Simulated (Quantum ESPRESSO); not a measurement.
# Monolayer TlF: surface electronic structure, part 7 of 11

Wanted: the bands by layer, the work function or ionisation potential, and valence spectra of monolayer TlF.

Quantum ESPRESSO 7.5; DFT, PBE, plane waves, ultrasoft GBRV pseudopotentials, scalar-relativistic (the session's first sound run).

So far, gap on the k-mesh (eV): step 2 (the crystal that the slab is cut from) 1.94; step 3 (relaxing the atoms) 2.71; step 8 (with spin–orbit coupling: self-consistent run) 2.65.

## Step 10: With spin–orbit coupling

Level of this step: DFT, PBE, plane waves, norm-conserving PseudoDojo pseudopotentials, with spin-orbit coupling (Quantum ESPRESSO).

The bands are solved at chosen points on the fixed potential.

Contents of bands.in:

```
&control
  calculation = 'bands'
  prefix = 'pes'
  outdir = './tmp'
  pseudo_dir = './pp'
  verbosity = 'high'
/
&system
  ibrav = 0
  nat = 2
  ntyp = 2
  ecutwfc = 84.0
  ecutrho = 336.0
  occupations = 'smearing'
  nbnd = 36
  smearing = 'fd'
  degauss = 0.00147
  noncolin = .true.
  lspinorb = .true.
/
&electrons
  conv_thr = 2e-09
  mixing_beta = 0.3
  electron_maxstep = 120
  mixing_mode = 'local-TF'
  diago_full_acc = .true.
/
ATOMIC_SPECIES
Tl 204.3800 Tl.upf
F 18.9984 F.upf
CELL_PARAMETERS angstrom
 3.775825430 -0.000000000 0.000000000
 -0.222641550 3.769255500 0.000000000
 0.000000000 0.000000000 14.999998930
ATOMIC_POSITIONS crystal
Tl 0.500000000 0.500000000 0.500000050
F 0.000000000 0.000000000 0.500000050
K_POINTS crystal
62
 0.50000000 0.00000000 0.00000000 1
 0.47500000 0.00000000 0.00000000 1
 0.45000000 0.00000000 0.00000000 1
 0.42500000 0.00000000 0.00000000 1
 0.40000000 0.00000000 0.00000000 1
 0.37500000 0.00000000 0.00000000 1
 ! [... 54 more points ...]
 0.02500000 0.02500000 0.00000000 1
 0.00000000 0.00000000 0.00000000 1
```

On the command line:

```sh
$ OMP_NUM_THREADS=1 mpirun -n 8 pw.x -nk 8 -in bands.in > bands.out
```

Output:

```text
[banner, memory and clock lines left out]
Program PWSCF v.7.5 starts

          URL

     Atomic positions and unit cell read from directory:
     ./tmp/pes.save/

     Message from routine setup:
     using ibrav=0 with symmetry is DISCOURAGED, use correct ibrav instead

     G-vector sticks info

     bravais-lattice index     =            0
     lattice parameter (alat)  =       7.1353  a.u.
     unit-cell volume          =    1440.6395 (a.u.)^3
     number of atoms/cell      =            2
     number of atomic types    =            2
     number of electrons       =        20.00
     number of Kohn-Sham states=           36
     kinetic-energy cutoff     =      84.0000  Ry
     charge density cutoff     =     336.0000  Ry
     Exchange-correlation= PBE
                           (   1   4   3   4   0   0   0)
     Non magnetic calculation with spin-orbit

     celldm(1)=   7.135276  celldm(2)=   0.000000  celldm(3)=   0.000000
     celldm(4)=   0.000000  celldm(5)=   0.000000  celldm(6)=   0.000000

     crystal axes: (cart. coord. in units of alat)
               a(1) = (   1.000000  -0.000000   0.000000 )
               a(2) = (  -0.058965   0.998260   0.000000 )
               a(3) = (   0.000000   0.000000   3.972641 )

     reciprocal axes: (cart. coord. in units 2 pi/alat)
               b(1) = (  1.000000  0.059068 -0.000000 )
               b(2) = (  0.000000  1.001743 -0.000000 )
               b(3) = ( -0.000000 -0.000000  0.251722 )

     PseudoPot. # 1 for Tl read from file:
     ./pp/Tl.upf
     Pseudo is Norm-conserving + core correction, Zval = 13.0
     Generated using ONCVPSP code by D. R. Hamann
     Using radial grid of 2130 points, 10 beta functions with:
                l(1) =   0
                l(2) =   0
                l(3) =   1
                l(4) =   1
                l(5) =   1
                l(6) =   1
                l(7) =   2
                l(8) =   2
                l(9) =   2
               l(10) =   2

     PseudoPot. # 2 for F  read from file:
     ./pp/F.upf
     Pseudo is Norm-conserving + core correction, Zval =  7.0
     Generated using ONCVPSP code by D. R. Hamann
     Using radial grid of  832 points,  8 beta functions with:
                l(1) =   0
                l(2) =   0
                l(3) =   1
                l(4) =   1
                l(5) =   1
                l(6) =   1
                l(7) =   2
                l(8) =   2

     atomic species   valence    mass     pseudopotential
     Tl               13.00   204.38000     Tl( 1.00)
     F                 7.00    18.99840     F ( 1.00)

      4 Sym. Ops., with inversion, found

                                    s                        frac. trans.

      isym =  1     identity

 cryst.   s( 1) = (     1          0          0      )
                  (     0          1          0      )
                  (     0          0          1      )

 cart.    s( 1) = (  1.0000000  0.0000000  0.0000000 )
                  (  0.0000000  1.0000000  0.0000000 )
                  (  0.0000000  0.0000000  1.0000000 )

      isym =  2     180 deg rotation - cart. axis [0,0,1]

 cryst.   s( 2) = (    -1          0          0      )
                  (     0         -1          0      )
                  (     0          0          1      )

 cart.    s( 2) = ( -1.0000000 -0.0000000  0.0000000 )
                  (  0.0000000 -1.0000000  0.0000000 )
                  (  0.0000000  0.0000000  1.0000000 )

      isym =  3     inversion

 cryst.   s( 3) = (    -1          0          0      )
                  (     0         -1          0      )
                  (     0          0         -1      )

 cart.    s( 3) = ( -1.0000000 -0.0000000  0.0000000 )
                  (  0.0000000 -1.0000000  0.0000000 )
                  (  0.0000000  0.0000000 -1.0000000 )

      isym =  4     inv. 180 deg rotation - cart. axis [0,0,1]

 cryst.   s( 4) = (     1          0          0      )
                  (     0          1          0      )
                  (     0          0         -1      )

 cart.    s( 4) = (  1.0000000  0.0000000  0.0000000 )
                  (  0.0000000  1.0000000  0.0000000 )
                  (  0.0000000  0.0000000 -1.0000000 )

   Cartesian axes

     site n.     atom                  positions (alat units)
         1        Tl     tau(   1) = (   0.4705175   0.4991300   1.9863207  )
         2        F      tau(   2) = (   0.0000000   0.0000000   1.9863207  )

   Crystallographic axes

     site n.     atom                  positions (cryst. coord.)
         1        Tl     tau(   1) = (  0.5000000  0.5000000  0.5000001  )
         2        F      tau(   2) = (  0.0000000  0.0000000  0.5000001  )

     number of k points=    62  Fermi-Dirac smearing, width (Ry)=  0.0015
                       cart. coord. in units 2pi/alat
        k(    1) = (   0.5000000   0.0295339   0.0000000), wk =   0.0161290
        k(    2) = (   0.4750000   0.0280572   0.0000000), wk =   0.0161290
        k(    3) = (   0.4500000   0.0265805   0.0000000), wk =   0.0161290
        k(    4) = (   0.4250000   0.0251038   0.0000000), wk =   0.0161290
        k(    5) = (   0.4000000   0.0236271   0.0000000), wk =   0.0161290
        k(    6) = (   0.3750000   0.0221504   0.0000000), wk =   0.0161290
        k(    7) = (   0.3500000   0.0206737   0.0000000), wk =   0.0161290
        k(    8) = (   0.3250000   0.0191970   0.0000000), wk =   0.0161290
        k(    9) = (   0.3000000   0.0177203   0.0000000), wk =   0.0161290
        k(   10) = (   0.2750000   0.0162436   0.0000000), wk =   0.0161290
        k(   11) = (   0.2500000   0.0147669   0.0000000), wk =   0.0161290
        k(   12) = (   0.2250000   0.0132903   0.0000000), wk =   0.0161290
        k(   13) = (   0.2000000   0.0118136   0.0000000), wk =   0.0161290
        k(   14) = (   0.1750000   0.0103369   0.0000000), wk =   0.0161290
        k(   15) = (   0.1500000   0.0088602   0.0000000), wk =   0.0161290
        k(   16) = (   0.1250000   0.0073835   0.0000000), wk =   0.0161290
[...]
cryst. coord.
[...]
k(   55) = (   0.1750000   0.1750000   0.0000000), wk =   0.0161290
        k(   56) = (   0.1500000   0.1500000   0.0000000), wk =   0.0161290
        k(   57) = (   0.1250000   0.1250000   0.0000000), wk =   0.0161290
        k(   58) = (   0.1000000   0.1000000   0.0000000), wk =   0.0161290
        k(   59) = (   0.0750000   0.0750000   0.0000000), wk =   0.0161290
        k(   60) = (   0.0500000   0.0500000   0.0000000), wk =   0.0161290
        k(   61) = (   0.0250000   0.0250000   0.0000000), wk =   0.0161290
[...]
Dynamical RAM for                 wfc:      20.58 MB

     Dynamical RAM for     wfc (w. buffer):      20.58 MB

     Dynamical RAM for           str. fact:       4.57 MB

     Dynamical RAM for           local pot:       0.00 MB

     Dynamical RAM for          nlocal pot:      16.58 MB

     Dynamical RAM for                qrad:       7.71 MB

     Dynamical RAM for          rho,v,vnew:      60.81 MB

     Dynamical RAM for           G-vectors:       9.72 MB

     Dynamical RAM for          h,s,v(r/c):       0.24 MB

     Dynamical RAM for          <psi|beta>:       0.06 MB

     Dynamical RAM for                 psi:      41.15 MB

     Dynamical RAM for                hpsi:      41.15 MB

     Dynamical RAM for      wfcinit/wfcrot:      30.89 MB

     The potential is recalculated from file :
     ./tmp/pes.save/charge-density

     Starting wfcs are   26 randomized atomic wfcs +   10 random wfcs

     Band Structure Calculation
     Davidson diagonalization with overlap

     Computing kpt #:     1  of     8 on this pool

     Computing kpt #:     2  of     8 on this pool

     Computing kpt #:     3  of     8 on this pool

     Computing kpt #:     4  of     8 on this pool

     Computing kpt #:     5  of     8 on this pool

     Computing kpt #:     6  of     8 on this pool

     Computing kpt #:     7  of     8 on this pool

     Computing kpt #:     8  of     8 on this pool

     ethr =  1.00E-11,  avg # of iterations = 48.9

     End of band structure calculation

          k = 0.5000 0.0295 0.0000 ( 18712 PWs)   bands (ev):

   -23.4289 -23.4289 -13.6776 -13.6776 -13.5397 -13.5397 -11.5459 -11.5459
   -11.4406 -11.4406 -11.3466 -11.3466  -7.7072  -7.7072  -4.8316  -4.8316
    -4.7320  -4.7320  -2.7510  -2.7510  -0.0340  -0.0340   0.9472   0.9472
     4.2057   4.2057   4.4041   4.4041   4.5717   4.5717   5.2326   5.2326
     5.6381   5.6381   5.6609   5.6609

          k = 0.4750 0.0281 0.0000 ( 18728 PWs)   bands (ev):

   -23.4292 -23.4292 -13.6774 -13.6774 -13.5396 -13.5396 -11.5453 -11.5453
   -11.4402 -11.4402 -11.3467 -11.3467  -7.7042  -7.7042  -4.8335  -4.8335
    -4.7354  -4.7354  -2.7754  -2.7754  -0.0105  -0.0105   0.9506   0.9506
     4.1910   4.1910   4.2340   4.2341   4.7597   4.7597   5.2273   5.2273
     5.4856   5.4856   5.7050   5.7050

          k = 0.4500 0.0266 0.0000 ( 18753 PWs)   bands (ev):

   -23.4302 -23.4302 -13.6767 -13.6767 -13.5393 -13.5393 -11.5434 -11.5434
   -11.4390 -11.4390 -11.3472 -11.3472  -7.6953  -7.6953  -4.8393  -4.8393
    -4.7456  -4.7456  -2.8457  -2.8457   0.0535   0.0535   0.9645   0.9645
     3.9880   3.9880   4.1865   4.1866   5.0094   5.0094   5.1649   5.1649
     5.3628   5.3628   5.6981   5.6981

          k = 0.4250 0.0251 0.0000 ( 18749 PWs)   bands (ev):

   -23.4319 -23.4319 -13.6756 -13.6756 -13.5388 -13.5388 -11.5404 -11.5404
   -11.4372 -11.4372 -11.3478 -11.3478  -7.6802  -7.6802  -4.8489  -4.8489
    -4.7624  -4.7624  -2.9537  -2.9537   0.1397   0.1397   1.0000   1.0000
     3.7646   3.7646   4.1498   4.1498   4.9771   4.9771   5.2433   5.2434
     5.3965   5.3966   5.7105   5.7105

          k = 0.4000 0.0236 0.0000 ( 18729 PWs)   bands (ev):

[...]
5.5174   5.5175   5.8222   5.8222

          k = 0.3750 0.0222 0.0000 ( 18746 PWs)   bands (ev):

[...]
5.5989   5.5989   6.0715   6.0715

          k = 0.3500 0.0207 0.0000 ( 18765 PWs)   bands (ev):

[...]
5.6907   5.6907   6.3815   6.3816

          k = 0.3250 0.0192 0.0000 ( 18761 PWs)   bands (ev):

[...]
5.8231   5.8231   6.7158   6.7158

          k = 0.3000 0.0177 0.0000 ( 18737 PWs)   bands (ev):

[...]
5.9717   5.9717   7.0405   7.0405

          k = 0.2750 0.0162 0.0000 ( 18756 PWs)   bands (ev):

[...]
6.1083   6.1083   7.0123   7.0123

          k = 0.2500 0.0148 0.0000 ( 18767 PWs)   bands (ev):

[...]
6.2102   6.2102   6.8861   6.8861

          k = 0.2250 0.0133 0.0000 ( 18760 PWs)   bands (ev):

[...]
6.2695   6.2695   6.7692   6.7692

          k = 0.2000 0.0118 0.0000 ( 18752 PWs)   bands (ev):

[...]
6.2966   6.2966   6.6662   6.6662

          k = 0.1750 0.0103 0.0000 ( 18731 PWs)   bands (ev):

[...]
6.3069   6.3069   6.5801   6.5801

          k = 0.1500 0.0089 0.0000 ( 18734 PWs)   bands (ev):

[...]
6.3084   6.3084   6.5174   6.5174

          k = 0.1250 0.0074 0.0000 ( 18736 PWs)   bands (ev):

[...]
6.2979   6.2979   6.4920   6.4920

[...]
k = 0.0250-0.0236 0.0000 ( 18803 PWs)   bands (ev):

[...]
k = 0.0500-0.0471 0.0000 ( 18759 PWs)   bands (ev):

[...]
k = 0.0750-0.0707 0.0000 ( 18767 PWs)   bands (ev):

[...]
k = 0.1000-0.0943 0.0000 ( 18745 PWs)   bands (ev):

[...]
k = 0.1250-0.1178 0.0000 ( 18747 PWs)   bands (ev):

[...]
k = 0.1500-0.1414 0.0000 ( 18791 PWs)   bands (ev):

[...]
k = 0.1750-0.1650 0.0000 ( 18785 PWs)   bands (ev):

[...]
k = 0.2000-0.1885 0.0000 ( 18777 PWs)   bands (ev):

[...]
k = 0.2250-0.2121 0.0000 ( 18765 PWs)   bands (ev):

[...]
k = 0.2500-0.2357 0.0000 ( 18775 PWs)   bands (ev):

[...]
k = 0.2750-0.2592 0.0000 ( 18749 PWs)   bands (ev):

[...]
k = 0.3000-0.2828 0.0000 ( 18711 PWs)   bands (ev):

[...]
k = 0.3250-0.3064 0.0000 ( 18703 PWs)   bands (ev):

[...]
k = 0.3500-0.3299 0.0000 ( 18703 PWs)   bands (ev):

[...]
k = 0.3750-0.3535 0.0000 ( 18707 PWs)   bands (ev):

[...]
k = 0.4000-0.3771 0.0000 ( 18679 PWs)   bands (ev):

[...]
k = 0.4250-0.4006 0.0000 ( 18697 PWs)   bands (ev):

[...]
k = 0.4500-0.4242 0.0000 ( 18690 PWs)   bands (ev):

[...]
k = 0.4750-0.4478 0.0000 ( 18698 PWs)   bands (ev):

[...]
k = 0.5000-0.4713 0.0000 ( 18658 PWs)   bands (ev):

[...]
k = 0.1750 0.1856 0.0000 ( 18746 PWs)   bands (ev):

[...]
6.2503   6.2503   7.0007   7.0007

          k = 0.1500 0.1591 0.0000 ( 18748 PWs)   bands (ev):

[...]
6.1696   6.1696   6.8252   6.8252

          k = 0.1250 0.1326 0.0000 ( 18747 PWs)   bands (ev):

[...]
6.1005   6.1005   6.6804   6.6804

          k = 0.1000 0.1061 0.0000 ( 18747 PWs)   bands (ev):

[...]
6.0512   6.0512   6.5725   6.5725

          k = 0.0750 0.0796 0.0000 ( 18761 PWs)   bands (ev):

[...]
6.0379   6.0379   6.5236   6.5236

          k = 0.0500 0.0530 0.0000 ( 18795 PWs)   bands (ev):

[...]
6.1473   6.1473   6.5996   6.5996

          k = 0.0250 0.0265 0.0000 ( 18789 PWs)   bands (ev):

   -23.4838 -23.4838 -13.6468 -13.6468 -13.5287 -13.5287 -11.4773 -11.4773
   -11.4377 -11.4377 -11.2697 -11.2697  -6.8207  -6.8206  -5.3856  -5.3856
    -5.1693  -5.1693  -5.1398  -5.1398  -0.0989  -0.0989   1.8353   1.8353
     2.9362   2.9362   3.0778   3.0778   5.0415   5.0415   6.0495   6.0495
     6.1794   6.1794   6.7718   6.7718

          k = 0.0000 0.0000 0.0000 ( 18815 PWs)   bands (ev):

   -23.4846 -23.4846 -13.6466 -13.6466 -13.5282 -13.5282 -11.4769 -11.4769
   -11.4379 -11.4379 -11.2669 -11.2669  -6.7853  -6.7853  -5.4431  -5.4431
    -5.1691  -5.1691  -5.1442  -5.1442  -0.1051  -0.1051   1.8218   1.8218
     2.9255   2.9255   3.0650   3.0650   5.0876   5.0876   6.0680   6.0680
     6.1759   6.1759   6.8579   6.8579

     XML data file, pseudopotentials, collected wavefunctions

                                        0.00s GPU  (     399 calls)
```

Elapsed: 6.5 min, on 8 MPI ranks of Arm Neoverse N1, shared host.

This step gave:

- gap on the path: 2.646 eV
- least direct gap on the path: 2.717 eV
- valence top on path: -2.00e-4 eV

Electronic bands along the path, in eV, zero at the valence-band maximum; v1 is the highest filled band, c1 the lowest empty one:

```
    point     v4     v3     v2     v1    c1    c2
        S  -1.98  -1.98   0.00   0.00  2.72  2.72
        Γ  -2.42  -2.42  -2.39  -2.39  2.65  2.65
        N  -2.38  -2.38  -2.08  -2.08  4.27  4.27
jump to P  -2.38  -2.38  -2.08  -2.08  4.27  4.27
        Γ  -2.42  -2.42  -2.39  -2.39  2.65  2.65
```

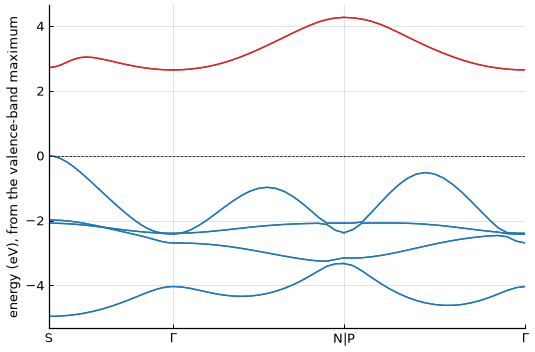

Electronic bands along the path; lines of filled and empty bands in two colours.

On this path the gap is indirect, 2.65 eV, with the valence top at S and the conduction bottom at Γ. The least direct gap is 2.72 eV.

[end of part 7 of 11]

[Logs are printed without paths, hosts, clocks, repeated set-up lines and the standing remarks that a program may print on its own settings, such as how far it seeks lower states.]

[Hosts, paths, dates, database ids (printed as entryN), source tags and the programs' standing remarks are cut or masked in the printed files.]

[Maps of the electrostatic potential energy from the unnamed code leave out the sawtooth potential of an applied field or a dipole correction, so their vacuum need not be flat; work functions include it.]
